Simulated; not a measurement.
**Fermi-contact shifts in Na2MgCrF7**

How far does Cr shift the 23Na, 19F and 25Mg resonances of Na2MgCrF7 at 340 K?

Program: an electronic-structure code. Level of theory: DFT, r2SCAN, plane-wave PAW, default files (PAW set soft_2), collinear spin, scalar-relativistic. Results are calculated unless marked as measured.

## Step 1: Starting point

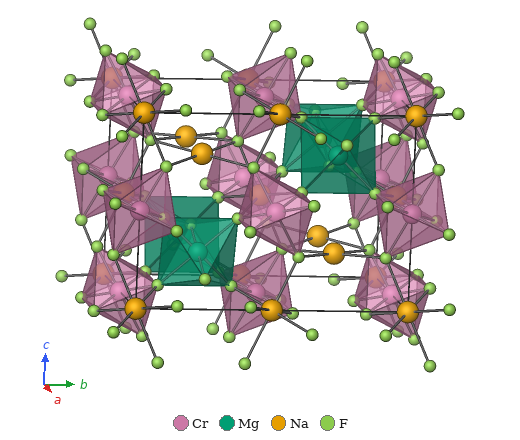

The cell as given, slightly off an axis (chromium pink, magnesium teal, sodium orange, fluorine green). This picture shows the conventional cell, with its axes. Some periodic images of atoms are drawn too.

The cell is a computed entry of the Materials Project; it need not be the form that is stable at ambient conditions. The atoms were relaxed beforehand at this level of theory at fixed cell, with all moments parallel.

## Step 2: The ferromagnetic state

With all Cr moments parallel, the spin density at each nucleus is that of the fully magnetised paramagnet.

Contents of input.yaml:

```yaml
crystal:
  lattice:
    - [-3.635179, 5.208204, 3.753903]
    - [3.635179, -5.208204, 3.753903]
    - [3.635179, 5.208204, -3.753903]
  atoms:
    - { symbol: Cr, position: [0.0, 0.5, 0.5], spin: 3.0 }
    - { symbol: Cr, position: [0.5, 0.5, 0.0], spin: 3.0 }
    - { symbol: Mg, position: [0.5, 0.5, 0.5] }
    - { symbol: Mg, position: [0.5, 0.0, 0.0] }
    - { symbol: Na, position: [0.0, 0.0, 0.5] }
    - { symbol: Na, position: [0.0, 0.5, 0.0] }
    - { symbol: Na, position: [0.5, 0.0, 0.5] }
    - { symbol: Na, position: [0.0, 0.0, 0.0] }
    - { symbol: F, position: [0.4041534446, 0.1541534446, 0.25] }
    - { symbol: F, position: [0.8637960507, 0.2740139768, 0.5897820739] }
    - { symbol: F, position: [0.1842319029, 0.2740139768, 0.9102179261] }
    - { symbol: F, position: [0.5958465554, 0.8458465554, 0.75] }
    - { symbol: F, position: [0.4531820294, 0.3746037603, 0.6913899913] }
    - { symbol: F, position: [0.183213769, 0.7617920381, 0.8086100087] }
    - { symbol: F, position: [0.183213769, 0.3746037603, 0.4214217309] }
    - { symbol: F, position: [0.4531820294, 0.7617920381, 0.0785782691] }
    - { symbol: F, position: [0.5468179706, 0.2382079619, 0.9214217309] }
    - { symbol: F, position: [0.816786231, 0.6253962397, 0.5785782691] }
    - { symbol: F, position: [0.816786231, 0.2382079619, 0.1913899913] }
    - { symbol: F, position: [0.5468179706, 0.6253962397, 0.3086100087] }
    - { symbol: F, position: [0.1362039493, 0.7259860232, 0.4102179261] }
    - { symbol: F, position: [0.8157680971, 0.7259860232, 0.0897820739] }
magnetization:
  spin_polarized: true
kpoints:
  mp_grid: { grid: [5, 5, 5] }
scf:
  lower_state_search: "off"
  occupations: { method: fermi_dirac, width: 0.02 }
hamiltonian:
  xc: r2scan
output:
  efg:
    contact_densities: true
    quadrupole_moments_barn: { Cr: -0.15, Mg: 0.1994, Na: 0.104 }
  forces: false
  write_density: true
  write_potential: true
  elf: true
  volumetric_format: npy
```

Started as:

```console
dft run input.yaml --threads 4 --pin off --max-ram 16384MiB --backend cpu --events-out ev --progress --plain --runs-dir out
```

Numbers of over 12 decimals in the logs are rounded to 6 here.

Output:

```text
[a pick of lines, long numbers rounded; other set-up, energy and force rows are left out]
Functional definition: r2SCAN
Crystal: 22 atoms, lattice volume = 284.287 Å³
Basis set: ecut = 500 eV, 7255 PW (Γ), exchange–correlation on 216×216×216 points (64 copies of the dense FFT grid, shifted against one another)
Symmetry: 8 space group operations
Magnetic group: BNS 74.554 (UNI 652), of the structure as read, at distance tolerance 6.6e-5 Å
k-points: 27 of 125
Functional: x = r2scan, c = r2scan; τ floored in thin density (d = 2e-4 eV/Å³)
SCF iter   1: F=-27911.520544 eV  HF=-27950.451292 eV  |F-HF|=3.89e1  |Δ(HF+E_count)|=         —  Δρ=8.92e-2 (↑8.92e-2 ↓6.31e-2)  dr2=4.68e1  dr2_τ=1.30e-1  dr2_m=1.67e0  M=6.000 μB ∫|m|=6.929 μB  β_m=0.30  ethr=3.10e-3  ⟨swp⟩=5.5  Hψ=22302  notcnv=0  defer=171
preconditioner: auto → Resta (q_TF=auto, 2.533 Å⁻¹)  ε∞=3.4  [insulator: Δε(μ)=1.565 eV  Ē_g=15.379 eV  σ=0.020 eV  W_gap=1.00  n_scr=64 (ndim 8)  ℏωp=23.9 eV  f_vac=0.044  D(μ)=0.00/eV (n_scr^D=0)  ε∞_Penn≈3.4]
SCF iter   2: F=-27938.414685 eV  HF=-27942.450168 eV  |F-HF|=4.04e0  |Δ(HF+E_count)|=    8.00e0  Δρ=3.71e-2 (↑3.71e-2 ↓3.24e-2)  dr2=9.25e0  dr2_τ=1.95e-1  dr2_m=6.07e-1  M=6.000 μB ∫|m|=6.483 μB  β_m=1.20  ethr=3.10e-3  ⟨swp⟩=3.0  Hψ=12951  notcnv=0  defer=999
SCF iter   3: F=-27939.945298 eV  HF=-27941.582899 eV  |F-HF|=1.64e0  |Δ(HF+E_count)|=   8.67e-1  Δρ=2.16e-2 (↑2.13e-2 ↓2.16e-2)  dr2=4.97e0  dr2_τ=5.03e-2  dr2_m=2.36e-2  M=6.000 μB ∫|m|=6.357 μB  β_m=1.20  ethr=3.10e-3  ⟨swp⟩=2.2  Hψ=11615  notcnv=0  defer=999  κ⁻¹=1.0e0(r=1)
SCF iter   4: F=-27940.984213 eV  HF=-27941.306347 eV  |F-HF|=3.22e-1  |Δ(HF+E_count)|=   2.77e-1  Δρ=1.05e-2 (↑1.05e-2 ↓1.01e-2)  dr2=1.34e0  dr2_τ=1.10e-2  dr2_m=4.10e-2  M=6.000 μB ∫|m|=6.277 μB  β_m=1.20  ethr=2.73e-3  ⟨swp⟩=2.5  Hψ=10822  notcnv=0  defer=1002  κ⁻¹=3.6e-1(r=2)
SCF iter   5: F=-27941.189275 eV  HF=-27941.242685 eV  |F-HF|=5.34e-2  |Δ(HF+E_count)|=   6.37e-2  Δρ=5.24e-3 (↑5.14e-3 ↓5.24e-3)  dr2=2.31e-1  dr2_τ=2.80e-3  dr2_m=8.62e-4  M=6.000 μB ∫|m|=6.262 μB  β_m=1.20  ethr=7.35e-4  ⟨swp⟩=2.6  Hψ=11078  notcnv=0  defer=983  κ⁻¹=2.6e-2(r=3)
SCF iter   6: F=-27941.217070 eV  HF=-27941.208752 eV  |F-HF|=8.32e-3  |Δ(HF+E_count)|=   3.39e-2  Δρ=2.68e-3 (↑2.68e-3 ↓2.68e-3)  dr2=5.99e-2  dr2_τ=1.07e-3  dr2_m=2.89e-4  M=6.000 μB ∫|m|=6.266 μB  β_m=1.20  ethr=1.27e-4  ⟨swp⟩=2.6  Hψ=12385  notcnv=0  defer=949  κ⁻¹=7.7e-3(r=4)
SCF iter   7: F=-27941.223250 eV  HF=-27941.212394 eV  |F-HF|=1.09e-2  |Δ(HF+E_count)|=   3.64e-3  Δρ=1.15e-3 (↑1.13e-3 ↓1.15e-3)  dr2=8.66e-3  dr2_τ=3.55e-4  dr2_m=1.83e-5  M=6.000 μB ∫|m|=6.259 μB  β_m=1.20  ethr=3.29e-5  ⟨swp⟩=2.5  Hψ=10874  notcnv=0  defer=949  κ⁻¹=1.2e-3(r=5)
SCF iter   8: F=-27941.224787 eV  HF=-27941.222446 eV  |F-HF|=2.34e-3  |Δ(HF+E_count)|=   1.01e-2  Δρ=5.54e-4 (↑5.54e-4 ↓5.10e-4)  dr2=2.16e-3  dr2_τ=9.09e-5  dr2_m=1.99e-5  M=6.000 μB ∫|m|=6.262 μB  β_m=1.20  ethr=4.76e-6  ⟨swp⟩=2.0  Hψ=10738  notcnv=0  defer=949  κ⁻¹=2.4e-4(r=6)
SCF iter   9: F=-27941.225306 eV  HF=-27941.225179 eV  |F-HF|=1.27e-4  |Δ(HF+E_count)|=   2.73e-3  Δρ=2.60e-4 (↑2.56e-4 ↓2.60e-4)  dr2=5.70e-4  dr2_τ=1.74e-5  dr2_m=1.56e-6  M=6.000 μB ∫|m|=6.265 μB  β_m=1.20  ethr=1.19e-6  ⟨swp⟩=2.0  Hψ=10738  notcnv=0  defer=949  κ⁻¹=5.4e-5(r=7)
SCF iter  10: F=-27941.225476 eV  HF=-27941.225425 eV  |F-HF|=5.10e-5  |Δ(HF+E_count)|=   2.46e-4  Δρ=9.63e-5 (↑9.63e-5 ↓8.67e-5)  dr2=6.04e-5  dr2_τ=1.70e-6  dr2_m=1.17e-6  M=6.000 μB ∫|m|=6.265 μB  β_m=1.20  ethr=3.13e-7  ⟨swp⟩=2.1  Hψ=10277  notcnv=0  defer=949  κ⁻¹=1.1e-5(r=8)
SCF iter  11: F=-27941.225361 eV  HF=-27941.225325 eV  |F-HF|=3.63e-5  |Δ(HF+E_count)|=   1.01e-4  Δρ=5.15e-5 (↑4.82e-5 ↓5.15e-5)  dr2=1.35e-5  dr2_τ=4.79e-7  dr2_m=8.71e-8  M=6.000 μB ∫|m|=6.265 μB  β_m=1.20  ethr=3.32e-8  ⟨swp⟩=2.0  Hψ=10401  notcnv=0  defer=949  κ⁻¹=2.5e-6(r=8)
SCF iter  12: F=-27941.225367 eV  HF=-27941.225359 eV  |F-HF|=7.86e-6  |Δ(HF+E_count)|=   3.46e-5  Δρ=2.51e-5 (↑2.51e-5 ↓2.51e-5)  dr2=4.73e-6  dr2_τ=1.21e-7  dr2_m=1.57e-8  M=6.000 μB ∫|m|=6.265 μB  β_m=1.20  ethr=7.41e-9  ⟨swp⟩=2.0  Hψ=10121  notcnv=0  defer=949  κ⁻¹=1.7e-6(r=8)
SCF iter  13: F=-27941.225368 eV  HF=-27941.225368 eV  |F-HF|=2.93e-7  |Δ(HF+E_count)|=   8.39e-6  Δρ=1.28e-5 (↑1.28e-5 ↓1.19e-5)  dr2=1.58e-6  dr2_τ=2.47e-8  dr2_m=6.50e-9  M=6.000 μB ∫|m|=6.265 μB  β_m=1.20  ethr=2.60e-9  ⟨swp⟩=2.0  Hψ=10086  notcnv=0  defer=949  κ⁻¹=4.2e-6(r=8)
SCF iter  14: F=-27941.225368 eV  HF=-27941.225368 eV  |F-HF|=4.10e-7  |Δ(HF+E_count)|=   4.35e-8  Δρ=5.46e-6 (↑5.46e-6 ↓5.29e-6)  dr2=1.76e-7  dr2_τ=6.58e-9  dr2_m=2.56e-9  M=6.000 μB ∫|m|=6.264 μB  β_m=1.20  ethr=8.66e-10  ⟨swp⟩=2.0  Hψ=10121  notcnv=0  defer=949  κ⁻¹=2.3e-6(r=8)
SCF iter  15: F=-27941.225368 eV  HF=-27941.225368 eV  |F-HF|=1.30e-7  |Δ(HF+E_count)|=   3.73e-7  Δρ=3.11e-6 (↑2.91e-6 ↓3.11e-6)  dr2=5.83e-8  dr2_τ=2.26e-9  dr2_m=4.98e-10  M=6.000 μB ∫|m|=6.265 μB  ethr=5.49e-11  ⟨swp⟩=11.4  Hψ=25636  notcnv=0
SCF 1 converged in 15 iterations: F = -27941.225368 eV  dr2 = 5.83e-8
SCF converged after 15 iterations
Magnetization: 6.0000 μB (94.0000 up, 88.0000 down)
Absolute magnetization: 6.2763 μB (∫|ρ↑−ρ↓|, with the PAW one-centre terms)
[...]
atom   3  Mg V_zz =    -1.162946   η = 0.0088   by run symmetry: allowed   C_q = -5.6071 MHz
            electrostatic potential = -1100.479012 V   contact ρ = 7780.994732 e/Å³   contact ρ_s (e/Å³): all electrons +0.017371, valence +0.017226
  atom   4  Mg V_zz =    -1.162946   η = 0.0088   by run symmetry: allowed   C_q = -5.6071 MHz
            electrostatic potential = -1100.479012 V   contact ρ = 7780.994732 e/Å³   contact ρ_s (e/Å³): all electrons +0.017371, valence +0.017226
  atom   5  Na V_zz =    +0.936159   η = 0.0673   by run symmetry: allowed   C_q = +2.3542 MHz
            electrostatic potential = -976.785004 V   contact ρ = 5891.880938 e/Å³   contact ρ_s (e/Å³): all electrons +0.034798, valence +0.032537
  atom   6  Na V_zz =    +0.936159   η = 0.0673   by run symmetry: allowed   C_q = +2.3542 MHz
            electrostatic potential = -976.785004 V   contact ρ = 5891.880938 e/Å³   contact ρ_s (e/Å³): all electrons +0.034798, valence +0.032537
  atom   7  Na V_zz =    -1.338842   η = 0.4563   by run symmetry: allowed   C_q = -3.3668 MHz
            electrostatic potential = -977.324210 V   contact ρ = 5892.082315 e/Å³   contact ρ_s (e/Å³): all electrons +0.021378, valence +0.019969
  atom   8  Na V_zz =    -1.338842   η = 0.4563   by run symmetry: allowed   C_q = -3.3668 MHz
            electrostatic potential = -977.324210 V   contact ρ = 5892.082315 e/Å³   contact ρ_s (e/Å³): all electrons +0.021378, valence +0.019969
  atom   9  F  V_zz =    +3.008461   η = 0.2305   by run symmetry: allowed
            electrostatic potential = -735.944662 V   contact ρ = 3118.874861 e/Å³   contact ρ_s (e/Å³): all electrons -0.010267, valence -0.014302
  atom  10  F  V_zz =    +7.973943   η = 0.0334   by run symmetry: allowed
            electrostatic potential = -735.292834 V   contact ρ = 3119.626682 e/Å³   contact ρ_s (e/Å³): all electrons +0.038626, valence +0.082888
  atom  11  F  V_zz =    +7.973943   η = 0.0334   by run symmetry: allowed
            electrostatic potential = -735.292834 V   contact ρ = 3119.626682 e/Å³   contact ρ_s (e/Å³): all electrons +0.038626, valence +0.082888
  atom  12  F  V_zz =    +3.008461   η = 0.2305   by run symmetry: allowed
            electrostatic potential = -735.944662 V   contact ρ = 3118.874861 e/Å³   contact ρ_s (e/Å³): all electrons -0.010267, valence -0.014302
  atom  13  F  V_zz =    +8.062821   η = 0.2638   by run symmetry: allowed
            electrostatic potential = -735.063387 V   contact ρ = 3119.363888 e/Å³   contact ρ_s (e/Å³): all electrons +0.028377, valence +0.075685
  atom  14  F  V_zz =    +8.062821   η = 0.2638   by run symmetry: allowed
            electrostatic potential = -735.063387 V   contact ρ = 3119.363888 e/Å³   contact ρ_s (e/Å³): all electrons +0.028377, valence +0.075685
  atom  15  F  V_zz =    +8.062821   η = 0.2638   by run symmetry: allowed
            electrostatic potential = -735.063387 V   contact ρ = 3119.363888 e/Å³   contact ρ_s (e/Å³): all electrons +0.028377, valence +0.075685
  atom  16  F  V_zz =    +8.062821   η = 0.2638   by run symmetry: allowed
            electrostatic potential = -735.063387 V   contact ρ = 3119.363888 e/Å³   contact ρ_s (e/Å³): all electrons +0.028377, valence +0.075685
  atom  17  F  V_zz =    +8.062821   η = 0.2638   by run symmetry: allowed
            electrostatic potential = -735.063387 V   contact ρ = 3119.363888 e/Å³   contact ρ_s (e/Å³): all electrons +0.028377, valence +0.075685
  atom  18  F  V_zz =    +8.062821   η = 0.2638   by run symmetry: allowed
            electrostatic potential = -735.063387 V   contact ρ = 3119.363888 e/Å³   contact ρ_s (e/Å³): all electrons +0.028377, valence +0.075685
  atom  19  F  V_zz =    +8.062821   η = 0.2638   by run symmetry: allowed
            electrostatic potential = -735.063387 V   contact ρ = 3119.363888 e/Å³   contact ρ_s (e/Å³): all electrons +0.028377, valence +0.075685
  atom  20  F  V_zz =    +8.062821   η = 0.2638   by run symmetry: allowed
            electrostatic potential = -735.063387 V   contact ρ = 3119.363888 e/Å³   contact ρ_s (e/Å³): all electrons +0.028377, valence +0.075685
  atom  21  F  V_zz =    +7.973943   η = 0.0334   by run symmetry: allowed
            electrostatic potential = -735.292834 V   contact ρ = 3119.626682 e/Å³   contact ρ_s (e/Å³): all electrons +0.038626, valence +0.082888
  atom  22  F  V_zz =    +7.973943   η = 0.0334   by run symmetry: allowed
            electrostatic potential = -735.292834 V   contact ρ = 3119.626682 e/Å³   contact ρ_s (e/Å³): all electrons +0.038626, valence +0.082888
--- Band table (eV; the first three rows and the last of 54) ---
  k-point 0 ↑: bands = ["-72.3015", "-72.3013", "-72.0578", "-72.0578", "-49.1504", "-49.1495", "-48.6625", "-48.6625", "-42.2718", "-42.2718", "-42.2695", "-42.2695", "-42.2417", "-42.2417", "-37.4386", "-37.4377", "-37.4368", "-37.4364", "-37.4030", "-37.3888", "-21.0028", "-20.7518", "-20.6543", "-20.5621", "-20.5530", "-20.4990", "-20.4795", "-20.4525", "-20.3129", "-20.2911", "-20.2283", "-20.1961", "-19.6715",  [...]
  k-point 1 ↑: bands = ["-72.3014", "-72.3013", "-72.0578", "-72.0578", "-49.1503", "-49.1496", "-48.6625", "-48.6625", "-42.2718", "-42.2718", "-42.2695", "-42.2695", "-42.2417", "-42.2417", "-37.4385", "-37.4377", "-37.4368", "-37.4364", "-37.4017", "-37.3901", "-20.9824", "-20.7832", "-20.6563", "-20.5701", "-20.5355", "-20.4978", "-20.4868", "-20.4462", "-20.3068", "-20.2816", "-20.2369", "-20.2046", "-19.6660",  [...]
  k-point 2 ↑: bands = ["-72.3014", "-72.3013", "-72.0578", "-72.0578", "-49.1501", "-49.1498", "-48.6625", "-48.6625", "-42.2718", "-42.2718", "-42.2695", "-42.2695", "-42.2417", "-42.2417", "-37.4383", "-37.4380", "-37.4367", "-37.4365", "-37.3981", "-37.3937", "-20.9273", "-20.8534", "-20.6406", "-20.6035", "-20.5174", "-20.5106", "-20.4624", "-20.4474", "-20.2891", "-20.2670", "-20.2506", "-20.2265", "-19.6561",  [...]
  k-point 26 ↓: bands = ["-72.3012", "-72.3010", "-68.4014", "-68.4014", "-49.1499", "-49.1492", "-48.6622", "-48.6622", "-38.6035", "-38.6034", "-38.5810", "-38.5809", "-38.4830", "-38.4829", "-37.4381", "-37.4373", "-37.4363", "-37.4359", "-37.4014", "-37.3899", "-20.8260", "-20.8087", "-20.6273", "-20.6099", "-20.4925", "-20.4871", "-20.4284", "-20.3497", "-20.2822", "-20.2297", "-20.2080", "-20.1666", "-19.6609", [...]
[key lines of the parts left out:]
Free energy (F): -27941.225368 eV
Fermi energy:    4.850425 eV
```

Elapsed: 44 s, on 4 threads of Intel Xeon 6975P-C (Granite Rapids), shared host; peak memory 2.8 GiB.

The cell holds 6.00 μB on 2 Cr, so S = 1.50. The contact field is B = (2μ₀/3) μB ρ_s, 7.769 T for 1 e/Å³, and A_iso = γB/(2πS) sums over all ions. The valence part leaves out the polarisation of the shells that the files keep in the core (H has none; for Li and Na most or all inner electrons count as valence):

| site | atom | atoms in cell | links to Cr | field (T) | valence part (T) | A_iso (MHz) |
| --- | --- | --- | --- | --- | --- | --- |
| Na(1) | 5 | 2 | 4 Cr through links of 101° (4) and 113° (4) | 0.270 | 0.253 | 2.03 |
| Na(2) | 7 | 2 | 4 Cr through links of 107° (4) and 127° (2) | 0.166 | 0.155 | 1.25 |
| F(1) | 9 | 2 | no Cr within 3.2 Å | -0.0798 | -0.111 | -2.13 |
| F(2) | 10 | 4 | bonded to 1 Cr at 1.94 Å | 0.300 | 0.644 | 8.02 |
| F(3) | 13 | 8 | bonded to 1 Cr at 1.92 Å | 0.220 | 0.588 | 5.89 |
| Mg | 3 | 2 | 4 Cr through links of 140° (4) | 0.135 | 0.134 | -0.235 |

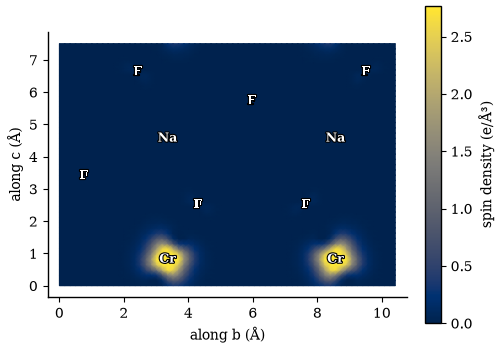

Spin density in the bc plane of the conventional cell at fractional x = 0.000, with atoms of Cr and Na and F within 0.2 Å of it. The map starts off the cell's origin, so that atoms lie inside it.

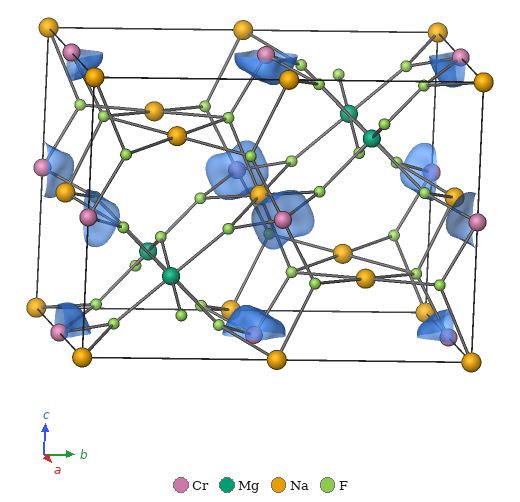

Surface of spin density = 0.41 e/Å³, which holds about 70 % of the integral of its size.

[end of part 1 of 2]

[Logs are printed without paths, hosts, clocks, repeated set-up lines and the standing remarks that a program may print on its own settings, such as how far it seeks lower states.]

[Hosts, paths, dates, database ids (printed as entryN), source tags and the programs' standing remarks are cut or masked in the printed files.]
